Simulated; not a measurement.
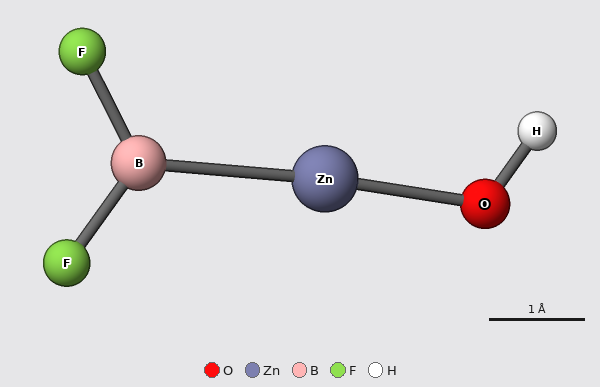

Fig. 1: The input geometry (ball-and-stick view, seen at a tilt). Sticks mark near contacts. Bond lengths as drawn: B–F 1.32 Å, B–Zn 2.05 Å, H–O 0.96 Å and O–Zn 1.78 Å.

Run report: ZnBHOF₂, molecular dynamics

- system: ZnBHOF₂
- method: RKS revPBE/def2-SVP

The geometry comes from this level: PBE0-D4/def2-TZVP.

### Output
```
Functional definition: revPBE
  name "revPBE"
  cite "Zhang & Yang, Phys. Rev. Lett. 80, 890 (1998) doi:10.1103/PhysRevLett.80.890"
  cite "Perdew, Burke & Ernzerhof, Phys. Rev. Lett. 77, 3865 (1996) doi:10.1103/PhysRevLett.77.3865"
  parameter kappa = 1.245
  parameter beta = 0.06672455060314922
  exchange = pbe_x(kappa = kappa, mu = beta*pi^2/3)
  correlation = pbe_c(beta = beta)
1009 factors; their error is unknown
mean field evaluation 1: about -56566.0993 eV, gradient 8.3e1 eV
mean field evaluation 2: about -56436.7624 eV, gradient 2.2e2 eV
mean field evaluation 4: about -56576.5009 eV, gradient 1.7e1 eV
mean field evaluation 8: about -56576.9293 eV, gradient 2.8e-1 eV
mean field evaluation 16: about -56576.8820 eV, gradient 2.4e-5 eV
mean field -56576.88201442 eV, -2079.1620648419 hartree, gradient 2.4e-5 eV, S^2 0.000000; 0 other end points of the search recorded, 0 dependent functions left out
the calculation of the forces begins
reference -56576.88207036 eV, -2079.1620668978 hartree; 31, 31 occupied and 61, 61 virtual orbitals, 1009 factors
md step     0: t =     0.00 fs  T =   250.0 K  F+E_penalty+E_count = -56576.88201442 eV  E_kin = 0.193890 eV  (27 SCF iters)
these checks for a lower state are left out or cut short: starts, cluster_reference, orbital_swaps, neighbouring_geometries, increment
1009 factors; their error is unknown
mean field -56576.86234393 eV, -2079.1613419649 hartree, gradient 1.4e-5 eV, S^2 0.000000; 0 other end points of the search recorded, 0 dependent functions left out
the calculation of the forces begins
reference -56576.86239980 eV, -2079.1613440180 hartree; 31, 31 occupied and 61, 61 virtual orbitals, 1009 factors
md step     1: t =     0.50 fs  T =   234.2 K  F+E_penalty+E_count = -56576.86234393 eV  E_kin = 0.181632 eV  (27 SCF iters)
[... from here on the SCF iterations and repeated set-up lines of each step are left out, up to the last step ...]
md step     2: t =     1.00 fs  T =   200.9 K  F+E_penalty+E_count = -56576.83924269 eV  E_kin = 0.155848 eV  (25 SCF iters)
md step     3: t =     1.50 fs  T =   167.2 K  F+E_penalty+E_count = -56576.82448345 eV  E_kin = 0.129685 eV  (26 SCF iters)
md step     4: t =     2.00 fs  T =   174.5 K  F+E_penalty+E_count = -56576.82251537 eV  E_kin = 0.135308 eV  (26 SCF iters)
md step     5: t =     2.50 fs  T =   185.4 K  F+E_penalty+E_count = -56576.83084998 eV  E_kin = 0.143785 eV  (26 SCF iters)
md step     6: t =     3.00 fs  T =   200.7 K  F+E_penalty+E_count = -56576.84219000 eV  E_kin = 0.155677 eV  (26 SCF iters)
md step     7: t =     3.50 fs  T =   206.0 K  F+E_penalty+E_count = -56576.84781193 eV  E_kin = 0.159796 eV  (26 SCF iters)
md step     8: t =     4.00 fs  T =   207.5 K  F+E_penalty+E_count = -56576.84402029 eV  E_kin = 0.160926 eV  (26 SCF iters)
md step     9: t =     4.50 fs  T =   183.2 K  F+E_penalty+E_count = -56576.83225202 eV  E_kin = 0.142105 eV  (26 SCF iters)
md step    10: t =     5.00 fs  T =   176.3 K  F+E_penalty+E_count = -56576.81802307 eV  E_kin = 0.136710 eV  (26 SCF iters)
md step    11: t =     5.50 fs  T =   160.6 K  F+E_penalty+E_count = -56576.80545138 eV  E_kin = 0.124565 eV  (26 SCF iters)
md step    12: t =     6.00 fs  T =   152.5 K  F+E_penalty+E_count = -56576.79815188 eV  E_kin = 0.118303 eV  (27 SCF iters)
md step    13: t =     6.50 fs  T =   156.8 K  F+E_penalty+E_count = -56576.80144593 eV  E_kin = 0.121582 eV  (27 SCF iters)
md step    14: t =     7.00 fs  T =   185.4 K  F+E_penalty+E_count = -56576.81683761 eV  E_kin = 0.143780 eV  (27 SCF iters)
md step    15: t =     7.50 fs  T =   209.3 K  F+E_penalty+E_count = -56576.83715901 eV  E_kin = 0.162345 eV  (26 SCF iters)
md step    16: t =     8.00 fs  T =   229.7 K  F+E_penalty+E_count = -56576.85451397 eV  E_kin = 0.178156 eV  (26 SCF iters)
md step    17: t =     8.50 fs  T =   228.7 K  F+E_penalty+E_count = -56576.86321338 eV  E_kin = 0.177378 eV  (26 SCF iters)
md step    18: t =     9.00 fs  T =   242.8 K  F+E_penalty+E_count = -56576.86038554 eV  E_kin = 0.188304 eV  (26 SCF iters)
md step    19: t =     9.50 fs  T =   229.4 K  F+E_penalty+E_count = -56576.84810654 eV  E_kin = 0.177908 eV  (26 SCF iters)
md step    20: t =    10.00 fs  T =   223.3 K  F+E_penalty+E_count = -56576.83381511 eV  E_kin = 0.173199 eV  (28 SCF iters)
md step    21: t =    10.50 fs  T =   209.4 K  F+E_penalty+E_count = -56576.82664813 eV  E_kin = 0.162365 eV  (27 SCF iters)
md step    22: t =    11.00 fs  T =   232.0 K  F+E_penalty+E_count = -56576.82880283 eV  E_kin = 0.179953 eV  (27 SCF iters)
md step    23: t =    11.50 fs  T =   243.7 K  F+E_penalty+E_count = -56576.83695590 eV  E_kin = 0.189009 eV  (27 SCF iters)
md step    24: t =    12.00 fs  T =   262.3 K  F+E_penalty+E_count = -56576.84444851 eV  E_kin = 0.203391 eV  (26 SCF iters)
md step    25: t =    12.50 fs  T =   262.2 K  F+E_penalty+E_count = -56576.84284555 eV  E_kin = 0.203367 eV  (26 SCF iters)
md step    26: t =    13.00 fs  T =   254.9 K  F+E_penalty+E_count = -56576.83204209 eV  E_kin = 0.197657 eV  (26 SCF iters)
md step    27: t =    13.50 fs  T =   234.7 K  F+E_penalty+E_count = -56576.81534820 eV  E_kin = 0.182056 eV  (27 SCF iters)
md step    28: t =    14.00 fs  T =   225.5 K  F+E_penalty+E_count = -56576.79629629 eV  E_kin = 0.174858 eV  (27 SCF iters)
md step    29: t =    14.50 fs  T =   187.8 K  F+E_penalty+E_count = -56576.77794739 eV  E_kin = 0.145630 eV  (27 SCF iters)
md step    30: t =    15.00 fs  T =   168.7 K  F+E_penalty+E_count = -56576.76299878 eV  E_kin = 0.130851 eV  (27 SCF iters)
md step    31: t =    15.50 fs  T =   167.2 K  F+E_penalty+E_count = -56576.75306658 eV  E_kin = 0.129651 eV  (26 SCF iters)
md step    32: t =    16.00 fs  T =   163.7 K  F+E_penalty+E_count = -56576.74902441 eV  E_kin = 0.126976 eV  (26 SCF iters)
md step    33: t =    16.50 fs  T =   157.5 K  F+E_penalty+E_count = -56576.74857206 eV  E_kin = 0.122130 eV  (26 SCF iters)
md step    34: t =    17.00 fs  T =   168.3 K  F+E_penalty+E_count = -56576.74838115 eV  E_kin = 0.130513 eV  (26 SCF iters)
md step    35: t =    17.50 fs  T =   167.1 K  F+E_penalty+E_count = -56576.74596245 eV  E_kin = 0.129586 eV  (26 SCF iters)
md step    36: t =    18.00 fs  T =   164.3 K  F+E_penalty+E_count = -56576.73975569 eV  E_kin = 0.127414 eV  (26 SCF iters)
md step    37: t =    18.50 fs  T =   151.9 K  F+E_penalty+E_count = -56576.72934400 eV  E_kin = 0.117794 eV  (28 SCF iters)
md step    38: t =    19.00 fs  T =   128.4 K  F+E_penalty+E_count = -56576.72027635 eV  E_kin = 0.099618 eV  (27 SCF iters)
md step    39: t =    19.50 fs  T =   133.9 K  F+E_penalty+E_count = -56576.71951506 eV  E_kin = 0.103822 eV  (27 SCF iters)
md step    40: t =    20.00 fs  T =   151.6 K  F+E_penalty+E_count = -56576.72915764 eV  E_kin = 0.117580 eV  (29 SCF iters)
md step    41: t =    20.50 fs  T =   179.1 K  F+E_penalty+E_count = -56576.74616342 eV  E_kin = 0.138921 eV  (28 SCF iters)
md step    42: t =    21.00 fs  T =   190.0 K  F+E_penalty+E_count = -56576.76424142 eV  E_kin = 0.147384 eV  (28 SCF iters)
md step    43: t =    21.50 fs  T =   232.3 K  F+E_penalty+E_count = -56576.78054903 eV  E_kin = 0.180147 eV  (27 SCF iters)
md step    44: t =    22.00 fs  T =   251.9 K  F+E_penalty+E_count = -56576.79268184 eV  E_kin = 0.195339 eV  (28 SCF iters)
md step    45: t =    22.50 fs  T =   273.3 K  F+E_penalty+E_count = -56576.79897946 eV  E_kin = 0.211979 eV  (28 SCF iters)
md step    46: t =    23.00 fs  T =   296.2 K  F+E_penalty+E_count = -56576.80203365 eV  E_kin = 0.229704 eV  (28 SCF iters)
md step    47: t =    23.50 fs  T =   318.1 K  F+E_penalty+E_count = -56576.80655373 eV  E_kin = 0.246698 eV  (28 SCF iters)
md step    48: t =    24.00 fs  T =   335.2 K  F+E_penalty+E_count = -56576.81541054 eV  E_kin = 0.259949 eV  (30 SCF iters)
md step    49: t =    24.50 fs  T =   333.5 K  F+E_penalty+E_count = -56576.82885746 eV  E_kin = 0.258688 eV  (28 SCF iters)
these checks for a lower state are left out or cut short: starts, cluster_reference, orbital_swaps, neighbouring_geometries, increment
1009 factors; their error is unknown
mean field -56576.84619609 eV, -2079.1607485425 hartree, gradient 1.1e-5 eV, S^2 0.000000; 0 other end points of the search recorded, 0 dependent functions left out
the calculation of the forces begins
reference -56576.84625213 eV, -2079.1607506020 hartree; 31, 31 occupied and 61, 61 virtual orbitals, 1009 factors
1009 factors; their error is unknown
mean field evaluation 352: about -56576.8462 eV, gradient 1.1e-3 eV
mean field -56576.84619609 eV, -2079.1607485425 hartree, gradient 1.1e-5 eV, S^2 0.000000; 1 other end points of the search recorded, 0 dependent functions left out
the calculation of the forces begins
reference -56576.84625213 eV, -2079.1607506020 hartree; 31, 31 occupied and 61, 61 virtual orbitals, 1009 factors
md step    50: t =    25.00 fs  T =   352.4 K  F+E_penalty+E_count = -56576.84619609 eV  E_kin = 0.273340 eV  (29 SCF iters)
```

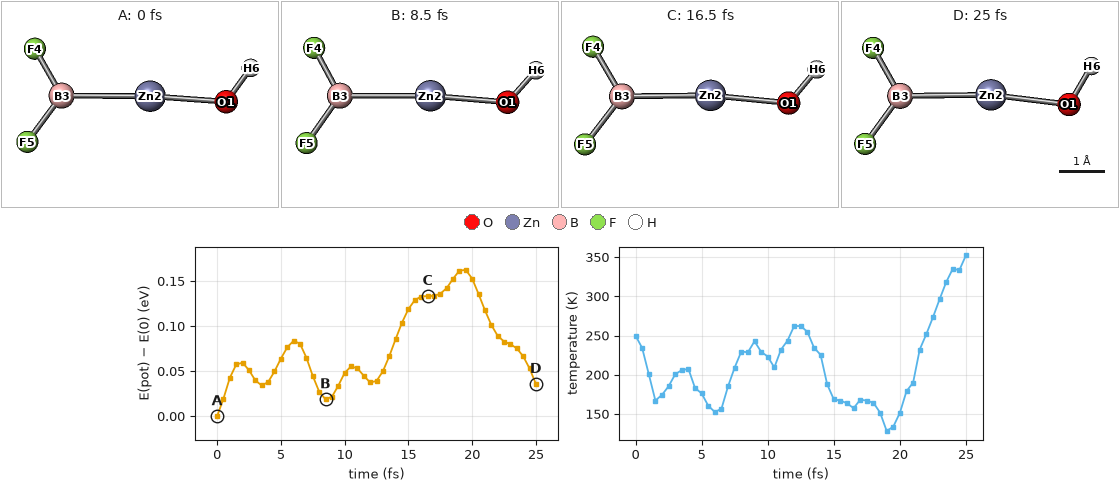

Fig. 2: Frames of the molecular dynamics (ball-and-stick, seen at a tilt) above the curves, on which the letters mark them. The trajectory kept here has 51 frames over 25 fs. The temperature starts at 250 K, ranges from 128 to 352 K and averages 217 K over the second half. The potential energy ends 0.036 eV above its first value. After an unweighted best fit of the last frame on the first, the root-mean-square displacement is 0.07 Å.

```
Total energy: -56576.84625213 eV, -2079.1607506020 hartree
Atom 0 at    -1.506977     0.889631     1.712399 Å, force    -0.278849    -1.198358     0.479373 eV/Å
Atom 1 at    -0.368422     0.210506     0.456910 Å, force     0.043430     0.187932     0.020376 eV/Å
Atom 2 at     0.980377    -0.307161    -1.067153 Å, force     0.066439    -0.215331    -0.375991 eV/Å
Atom 3 at     1.118424    -1.605520    -1.461486 Å, force     0.031736     0.885452     0.213658 eV/Å
Atom 4 at     1.716197     0.603500    -1.761264 Å, force    -0.437043    -0.644381     0.473072 eV/Å
Atom 5 at    -1.917389     0.167162     2.283759 Å, force     0.574286     0.984687    -0.810488 eV/Å
Dipole moment:    -0.063386    -0.289606     0.126119 e Å
```

### Trajectory as extended XYZ (Å, eV, eV/Å), 16 of the 51 frames kept, from step=0 to step=50
```
6
Properties=species:S:1:pos:R:3:forces:R:3 step=0 time_fs=0.0 energy=-56576.88201 temperature=250.0
O    -1.4564    0.8692    1.6500    0.1528   0.7681  -0.1392
Zn   -0.3526    0.2564    0.4010    0.1816  -0.2043  -0.2096
B     0.9534   -0.3194   -1.0707   -0.5404   0.2633   0.6092
F     1.1553   -1.5911   -1.3707    0.1113  -0.8747  -0.1755
F     1.6487    0.5503   -1.7819    0.4691   0.6239  -0.4777
H    -1.9484    0.2346    2.1722   -0.3745  -0.5762   0.3928
6
Properties=species:S:1:pos:R:3:forces:R:3 step=3 time_fs=1.5 energy=-56576.82448 temperature=167.2
O    -1.4608    0.8678    1.6519    1.0254   1.7321  -1.0773
Zn   -0.3538    0.2545    0.4031    0.2168  -0.2345  -0.2522
B     0.9636   -0.3257   -1.0817   -0.8596   0.6966   0.9908
F     1.1540   -1.5896   -1.3751    0.2368  -1.2543  -0.3435
F     1.6530    0.5561   -1.7790    0.5636   0.6179  -0.5777
H    -1.9512    0.2741    2.1764   -1.1830  -1.5579   1.2598
6
Properties=species:S:1:pos:R:3:forces:R:3 step=7 time_fs=3.5 energy=-56576.84781 temperature=206.0
O    -1.4658    0.8689    1.6559    0.0716   0.5486  -0.0573
Zn   -0.3548    0.2514    0.4063    0.2065  -0.2833  -0.2594
B     0.9710   -0.3320   -1.0943   -1.0436   1.1126   1.2530
F     1.1524   -1.5906   -1.3830    0.3338  -1.5028  -0.4833
F     1.6588    0.5641   -1.7773    0.5640   0.4977  -0.5894
H    -1.9854    0.2803    2.2159   -0.1323  -0.3728   0.1364
6
Properties=species:S:1:pos:R:3:forces:R:3 step=10 time_fs=5.0 energy=-56576.81802 temperature=176.3
O    -1.4691    0.8705    1.6602   -0.8557  -0.4852   0.9516
Zn   -0.3558    0.2487    0.4085    0.1744  -0.3068  -0.2424
B     0.9734   -0.3335   -1.1031   -1.0885   1.1687   1.3431
F     1.1510   -1.5938   -1.3885    0.3599  -1.4293  -0.5204
F     1.6623    0.5706   -1.7767    0.5398   0.3916  -0.5789
H    -2.0145    0.2729    2.2542    0.8700   0.6611  -0.9529
6
Properties=species:S:1:pos:R:3:forces:R:3 step=13 time_fs=6.5 energy=-56576.80145 temperature=156.8
O    -1.4729    0.8712    1.6659   -1.0703  -0.7862   1.1966
Zn   -0.3575    0.2456    0.4105    0.1201  -0.2858  -0.1909
B     0.9730   -0.3323   -1.1078   -0.9779   1.0237   1.2382
F     1.1491   -1.5991   -1.3946    0.3322  -1.0988  -0.4760
F     1.6667    0.5768   -1.7781    0.4308   0.2136  -0.4803
H    -2.0263    0.2736    2.2757    1.1651   0.9335  -1.2875
6
Properties=species:S:1:pos:R:3:forces:R:3 step=17 time_fs=8.5 energy=-56576.86321 temperature=228.7
O    -1.4791    0.8693    1.6755    0.1217   0.2569  -0.1243
Zn   -0.3597    0.2418    0.4130   -0.0101  -0.1884  -0.0557
B     0.9677   -0.3281   -1.1095   -0.6342   0.6304   0.8795
F     1.1475   -1.6086   -1.4040    0.2267  -0.4096  -0.3224
F     1.6748    0.5840   -1.7805    0.1842  -0.0867  -0.2528
H    -2.0049    0.3101    2.2712    0.1117  -0.2026  -0.1243
6
Properties=species:S:1:pos:R:3:forces:R:3 step=20 time_fs=10.0 energy=-56576.83381 temperature=223.3
O    -1.4839    0.8679    1.6813    1.2887   1.3173  -1.4815
Zn   -0.3609    0.2390    0.4149   -0.1206  -0.1035   0.0603
B     0.9611   -0.3217   -1.1075   -0.2815   0.2191   0.5021
F     1.1446   -1.6161   -1.4117    0.1135   0.2145  -0.1588
F     1.6825    0.5889   -1.7821   -0.0393  -0.3165  -0.0478
H    -1.9864    0.3368    2.2659   -0.9609  -1.3309   1.1257
6
Properties=species:S:1:pos:R:3:forces:R:3 step=23 time_fs=11.5 energy=-56576.83696 temperature=243.7
O    -1.4862    0.8679    1.6861    1.1082   1.0581  -1.2957
Zn   -0.3610    0.2367    0.4178   -0.2100  -0.0559   0.1577
B     0.9539   -0.3150   -1.1017    0.1531  -0.1301   0.0285
F     1.1429   -1.6234   -1.4196   -0.0104   0.8141   0.0245
F     1.6909    0.5945   -1.7838   -0.3190  -0.5865   0.2122
H    -1.9875    0.3372    2.2828   -0.7219  -1.0996   0.8728
6
Properties=species:S:1:pos:R:3:forces:R:3 step=27 time_fs=13.5 energy=-56576.81535 temperature=234.7
O    -1.4878    0.8695    1.6902   -0.1322  -0.2564   0.1923
Zn   -0.3612    0.2329    0.4223   -0.2970  -0.0246   0.2584
B     0.9441   -0.3064   -1.0916    0.7372  -0.5035  -0.6155
F     1.1410   -1.6320   -1.4301   -0.1664   1.4905   0.2622
F     1.7024    0.6015   -1.7858   -0.6944  -0.9207   0.5603
H    -2.0034    0.3149    2.3262    0.5527   0.2147  -0.6577
6
Properties=species:S:1:pos:R:3:forces:R:3 step=30 time_fs=15.0 energy=-56576.76300 temperature=168.7
O    -1.4895    0.8719    1.6951   -0.3929  -0.6305   0.5370
Zn   -0.3614    0.2297    0.4256   -0.3721   0.0319   0.3590
B     0.9387   -0.3010   -1.0829    1.0958  -0.6859  -1.0502
F     1.1382   -1.6361   -1.4375   -0.2504   1.8458   0.4125
F     1.7096    0.6060   -1.7878   -0.9330  -1.1220   0.7936
H    -2.0011    0.3025    2.3442    0.8526   0.5608  -1.0519
6
Properties=species:S:1:pos:R:3:forces:R:3 step=33 time_fs=16.5 energy=-56576.74857 temperature=157.5
O    -1.4923    0.8756    1.7004   -0.0673  -0.4416   0.1486
Zn   -0.3610    0.2265    0.4291   -0.4471   0.1144   0.4581
B     0.9355   -0.2986   -1.0749    1.3423  -0.7632  -1.3703
F     1.1346   -1.6381   -1.4438   -0.2967   2.0400   0.5153
F     1.7152    0.6090   -1.7879   -1.1048  -1.2653   0.9667
H    -1.9814    0.2966    2.3406    0.5736   0.3158  -0.7183
6
Properties=species:S:1:pos:R:3:forces:R:3 step=37 time_fs=18.5 energy=-56576.72934 temperature=151.9
O    -1.4985    0.8800    1.7077    0.9890   0.6176  -1.2347
Zn   -0.3605    0.2222    0.4346   -0.5145   0.2366   0.5509
B     0.9366   -0.2974   -1.0659    1.4686  -0.7798  -1.5979
F     1.1302   -1.6374   -1.4494   -0.3054   2.1229   0.5863
F     1.7204    0.6117   -1.7857   -1.2140  -1.3589   1.0941
H    -1.9448    0.2964    2.3132   -0.4236  -0.8385   0.6013
6
Properties=species:S:1:pos:R:3:forces:R:3 step=40 time_fs=20.0 energy=-56576.72916 temperature=151.6
O    -1.5019    0.8833    1.7113    1.1402   0.7864  -1.4494
Zn   -0.3613    0.2194    0.4390   -0.4872   0.2848   0.5368
B     0.9414   -0.2963   -1.0614    1.3973  -0.7982  -1.6032
F     1.1271   -1.6350   -1.4519   -0.2810   2.1055   0.6001
F     1.7231    0.6120   -1.7818   -1.1891  -1.3332   1.0924
H    -1.9283    0.2792    2.3026   -0.5802  -1.0452   0.8233
6
Properties=species:S:1:pos:R:3:forces:R:3 step=43 time_fs=21.5 energy=-56576.78055 temperature=232.3
O    -1.5036    0.8864    1.7125    0.4817  -0.1048  -0.5443
Zn   -0.3629    0.2169    0.4437   -0.3718   0.2724   0.4299
B     0.9503   -0.2976   -1.0599    1.1480  -0.7278  -1.4252
F     1.1247   -1.6292   -1.4554   -0.2205   1.9240   0.5587
F     1.7232    0.6104   -1.7768   -1.0574  -1.2153   0.9978
H    -1.9278    0.2409    2.3037    0.0199  -0.1486  -0.0170
6
Properties=species:S:1:pos:R:3:forces:R:3 step=47 time_fs=23.5 energy=-56576.80655 temperature=318.1
O    -1.5049    0.8892    1.7116   -0.3409  -1.2720   0.5732
Zn   -0.3662    0.2134    0.4511   -0.1346   0.2084   0.1961
B     0.9661   -0.3020   -1.0626    0.5910  -0.5068  -0.9139
F     1.1216   -1.6171   -1.4593   -0.0933   1.4402   0.4055
F     1.7194    0.6068   -1.7683   -0.7405  -0.9277   0.7362
H    -1.9314    0.1871    2.3048    0.7183   1.0578  -0.9971
6
Properties=species:S:1:pos:R:3:forces:R:3 step=50 time_fs=25.0 energy=-56576.84620 temperature=352.4
O    -1.5070    0.8896    1.7124   -0.2788  -1.1984   0.4794
Zn   -0.3684    0.2105    0.4569    0.0434   0.1879   0.0204
B     0.9804   -0.3072   -1.0672    0.0664  -0.2153  -0.3760
F     1.1184   -1.6055   -1.4615    0.0317   0.8855   0.2137
F     1.7162    0.6035   -1.7613   -0.4370  -0.6444   0.4731
H    -1.9174    0.1672    2.2838    0.5743   0.9847  -0.8105
```

This output came from the following input.

### Input
```yaml
crystal:
  periodic: [false, false, false]
  atoms:
    - {symbol: O, position_ang: [-1.456399, 0.869198, 1.650032]}
    - {symbol: Zn, position_ang: [-0.352639, 0.256367, 0.400986]}
    - {symbol: B, position_ang: [0.953366, -0.319398, -1.070685]}
    - {symbol: F, position_ang: [1.155335, -1.591092, -1.370658]}
    - {symbol: F, position_ang: [1.648743, 0.550326, -1.781864]}
    - {symbol: H, position_ang: [-1.948396, 0.234589, 2.172189]}
basis:
  gaussian: {orbitals: def2-SVP}
hamiltonian: {xc: {name: revPBE}}
md: {timestep: 0.5 fs, n_steps: 50, ensemble: nvt_langevin, temperature: 300, initial_velocities: maxwell_boltzmann, friction: 0.01, seed: 129}
```

Launched with:
```bash
dft run in.yaml --threads 4 --pin off --events-out ev --progress --plain --max-ram 10444MiB
```

### Results in brief

| quantity | value |
| --- | --- |
| outcome | finished |
| mean temperature over the second half | 217 K |
| trajectory | 50 steps, 25 fs |
| ensemble | nvt_langevin |
| temperature in the input | 300 K |
| time step | 0.5 fs |
| potential energy (last step) | −56576.8463 eV |
| SCF solution under orbital rotations (last step) | stable |
| largest force (length of the vector) (last step) | 1.399 eV/Å |
| dipole moment (last step) | 1.55 D |
| hardware | 4 threads of Arm Neoverse V1, 23 GiB of memory available, shared host |
| wall time | 35 s (CPU time 2.1 min) |
| peak memory | 0.14 GiB |

So short a trajectory is not equilibrated. The logged temperature at the start can lie below the typed one, since it is counted over all degrees of freedom.
